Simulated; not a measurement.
# Band structure of RbScS₂

RbScS₂ (space group R3̄m, No. 166); a = 3.830 Å and c = 22.656 Å. These bands were calculated with the PBEsol functional (a plane-wave cutoff of 420 eV and 8 × 8 × 8 k-points). Dots are the computed points. Zero is the top of the valence band.

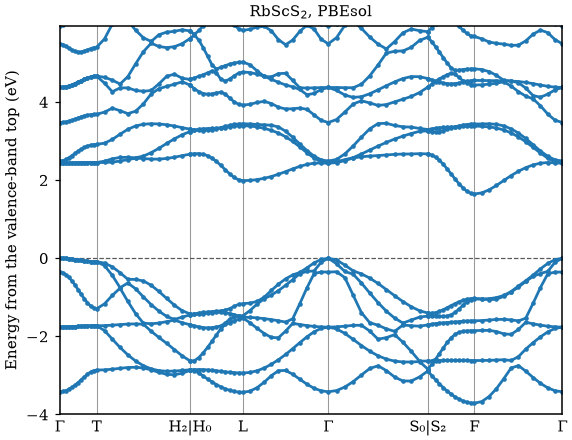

## Read from the plot

1. Where on the path is the highest filled state?
2. Where is the bottom of the conduction band?
3. Is the gap on this path direct, and how large is it?

## Answers

1. At Γ.
2. At F.
3. Indirect, 1.64 eV; the smallest vertical gap is 2.43 eV.

Gaps from PBEsol tend to fall short of measured ones, often by a third or more.

Run time: 17 s on 2 threads of Arm Neoverse V2, shared host (SCF, bands and DOS, PBEsol, RbScS2, 4 atoms, k-mesh 8×8×8, cutoff 420 eV, dense mesh 14×14×14).
